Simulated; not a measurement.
# SrPb2N2: what the settings do to the optical spectrum, part 2 of 2

How far do the settings move the optical read-outs of SrPb2N2?

DFT, PBE, plane-wave PAW, default files, scalar-relativistic, independent-particle optical response without local fields.

So far. Step 5 (Functional LDA): The static polarisability goes from 7.37 to 7.60 Å, the least direct gap goes from 1.37 to 1.34 eV, the onset goes from 1.62 to 1.59 eV and the strongest peak goes from 3.31 to 3.27 eV, at about the same cost. Step 7 (Open boundary along the normal): The static polarisability stays at 7.37 Å, the least direct gap stays at 1.37 eV, the onset stays at 1.62 eV and the strongest peak stays at 3.31 eV, at 2.2 times the base run's time.

## (8) Spin-orbit coupling

Does spin-orbit coupling matter here? It needs spinor wave functions, so it costs several times more.

This step: DFT, PBE, plane-wave PAW, default files, with spin-orbit coupling, independent-particle optical response without local fields.

The input, input.yaml:

```yaml
crystal:
  lattice:
    - [3.6018423509, 2.9e-09, 0.0]
    - [-1.800921178, 3.1192869749, 0.0]
    - [0.0, 0.0, 20.83]
  atoms:
    - { symbol: Pb, position: [0.0, 0.0, 0.3600634226] }
    - { symbol: Pb, position: [0.3333333333, 0.6666666667, 0.6399365774] }
    - { symbol: Sr, position: [0.6666666667, 0.3333333333, 0.5] }
    - { symbol: "N", position: [0.0, 0.0, 0.5781350055] }
    - { symbol: "N", position: [0.3333333333, 0.6666666667, 0.4218649945] }
kpoints:
  mp_grid: { grid: [9, 9, 1] }
scf:
  occupations: { method: fixed }
hamiltonian:
  xc: pbe
  pseudopotentials: { kind: paw_fr }
magnetization:
  noncollinear: true
  spin_orbit: true
output:
  optics:
    e_range: [0, 15]
    de: 0.05
    sigma: 0.15
    nscf_kmesh: { grid: [12, 12, 1] }
    bands: { spectra_wanted_up_to: 15 }
```

The run is started by

```console
$ dft run input.yaml --threads 4 --pin off --max-ram 8192MiB --backend cpu --events-out ev --progress --plain --runs-dir out
```

Numbers of over 12 decimals in the logs are rounded to 6 here.

The log of the run:

```text
[...]
Crystal: 5 atoms, lattice volume = 234.029 Å³
Basis set: ecut = 420 eV, 4521 PW (Γ)
Bands: 58, of which v1, the nominal top of the filled ones, is band 48 counted from 1 (47 counted from 0)
[...]
k-points: 12 of 81
[...]
SCF 1 converged in 13 iterations: F = -28203.212531 eV  dr2 = 9.88e-12
[...]
SCF converged after 13 iterations
Magnetization: |M| = 0.0000 μB,  M = (+0.0000, +0.0000, +0.0000) μB
[...]
Free energy (F): -28203.212531 eV
[...]
Fermi energy:    1.539676 eV
[...]
(head of the table of spectra)
# eps_inf(xx yy zz) = 5.534008 5.534008 3.811246
# eps_inf_bands = all
# eps_inf_summed_bands(xx yy zz) = 5.469031 5.469031 3.745800
# eps_inf_completed(xx yy zz) = 5.534008 5.534008 3.811246
# k_sum = mesh_cells
# eps2_relative_error = 0.0008
# eps_inf_relative_error = 0.0038
# f_sum_n_eff(xx yy zz) = 32.012788 32.012788 31.995614 of n_electrons = 48.000000
# f_sum_n_eff_momentum_only(xx yy zz) = 27.035571 27.035571 27.020796
# n_bands = 167
# n_bands_set_by = photon_energy
# valid_up_to_ev = 21.219292
# evaluated_top_ev = 58.250000
# all_electron_strengths = true
# band_completion = completed
# lanczos_steps = 8
# wanted_up_to_ev = 15.000000
# change_inside_cells = 0.0007 (estimated)
```

It took 6.4 min on 4 threads of Arm Neoverse V2, shared host; peak memory 2.5 GiB.

Read-outs, printed or worked out from the files:

| Item | Value |
| --- | --- |
| static polarisability along x | 7.516 Å |
| onset (0.5 % absorbance, or the direct gap if higher) | 1.557 eV |
| strongest absorbance peak | 3.154 eV |
| peak absorbance | 25.85 % |
| least direct gap on the mesh | 1.297 eV |
| bands summed | 167 |
| spectra valid up to | 21.22 eV |
| program's estimate of the k-sum error in Im epsilon | 0.08 % |
| electrons in the f-sum | 32.01 |

The absorbance of the free sheet has structure finer than the step of the table below, so its rows give means over 0.5 eV, whole bins alone (the curve runs from 0 to 15 eV). Peaks (eV: height): base run 3.30: 25.7, 4.60: 23.1, 6.35: 19.0, 9.50: 11.2; spin-orbit coupling 3.15: 25.8, 9.05: 10.1.

The runs together. Table of absorbance of the free sheet by photon energy; means over each step:

```csv
photon energy (eV),base run (%),spin-orbit coupling (%)
0.5,0,0
1.0,0,0.0115
1.5,0.337,0.569
2.0,3.16,3.60
2.5,7.64,8.85
3.0,18.1,20.2
3.5,23.2,20.5
4.0,19.3,20.6
4.5,21.9,18.7
5.0,17.4,17.6
5.5,14.4,16.0
6.0,15.3,13.9
6.5,16.8,13.9
7.0,11.2,11.8
7.5,8.03,8.70
8.0,6.63,6.46
8.5,5.59,6.79
9.0,7.50,9.24
9.5,10.7,9.42
10.0,6.29,5.95
10.5,5.77,5.57
11.0,6.64,6.27
11.5,5.59,5.73
12.0,5.35,5.46
12.5,4.92,5.29
13.0,6.24,5.95
13.5,5.26,5.10
14.0,4.41,4.67
14.5,4.08,4.35
```

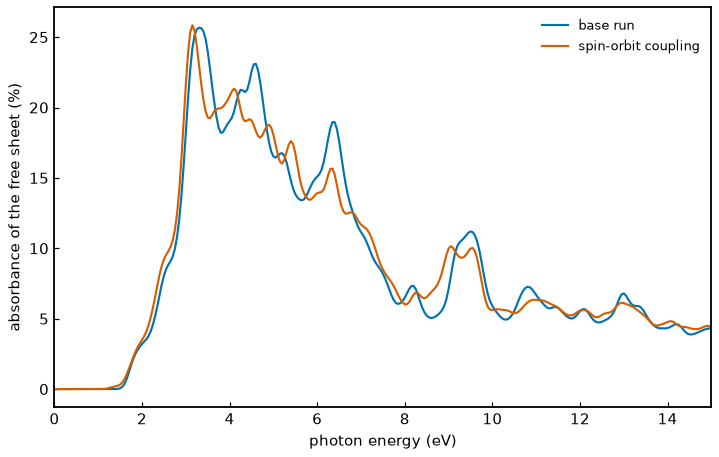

Absorbance of the free sheet against photon energy.

The static polarisability goes from 7.37 to 7.52 Å, the least direct gap goes from 1.37 to 1.30 eV, the onset goes from 1.62 to 1.56 eV and the strongest peak goes from 3.31 to 3.15 eV, at 12 times the base run's time.

## (9) The ladder

Missteps, static runs and runs along another axis are left out of this table.

Times are for 4 threads of Arm Neoverse V2, shared host. The runs compared:

```csv
no.,run,static polarisability along x (Å),least direct gap on the mesh (eV),strongest absorbance peak (eV),"onset (0.5 % absorbance, or the direct gap if higher) (eV)",time,memory (GiB)
1,spectrum,7.373,1.371,3.313,1.618,32 s,1.1
2,"coarser mesh, 6×6×1",7.374,1.371,3.314,1.618,16 s,0.92
3,functional LDA,7.598,1.341,3.267,1.593,32 s,1.1
4,open boundary along the normal,7.373,1.371,3.313,1.618,69 s,1.6
5,spin-orbit coupling,7.516,1.297,3.154,1.557,6.4 min,2.5
```

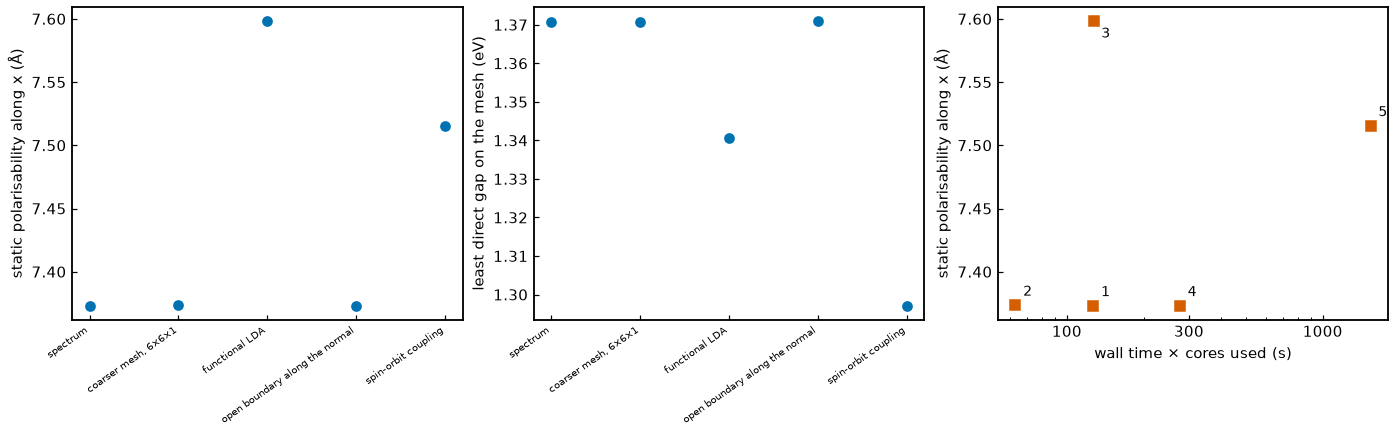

The series as plots; the last panel sets the first result against cost, with the runs numbered as in the table.

## (10) Outcome

| Property | Result |
| --- | --- |
| static polarisability along x | 7.37 Å |
| onset (0.5 % absorbance, or the direct gap if higher) | 1.62 eV |
| strongest absorbance peak | 3.31 eV |
| peak absorbance | 25.7 % |

**Reading.** The static polarisability, missteps apart, moves most in “functional LDA” (+3 %) and “spin-orbit coupling” (+2 %). It changes by under 1 % in “coarser mesh, 6×6×1” and “open boundary along the normal”. In the base run the highest peak of the absorbance is 25.7 % of normally incident light, at 3.31 eV (E ∥ x, up to 15 eV). Across the runs of step 9 the static polarisability along x runs from 7.37 Å (open boundary along the normal) to 7.60 Å (functional LDA), while the wall time spans a factor of 24. Excitons and phonon-assisted transitions are missing, and so are local fields; PBE gaps are as a rule too small, which pulls the onset down and the polarisability up, while the missing spin-orbit coupling works the other way with such heavy atoms. In the base run ε includes the program's bounded estimate of what the bands above those summed add. Spin-orbit coupling is left out of the base run although heavy atoms are present. In the base run the cell is 20.8 Å high, and the in-plane polarisability is (ε − 1) times that height over 4π; a run in another cell uses its own height.

[Logs are printed without paths, hosts, clocks, repeated set-up lines and the standing remarks that a program may print on its own settings, such as how far it seeks lower states.]

[Hosts, paths, dates, database ids (printed as entryN), source tags and the programs' standing remarks are cut or masked in the printed files.]
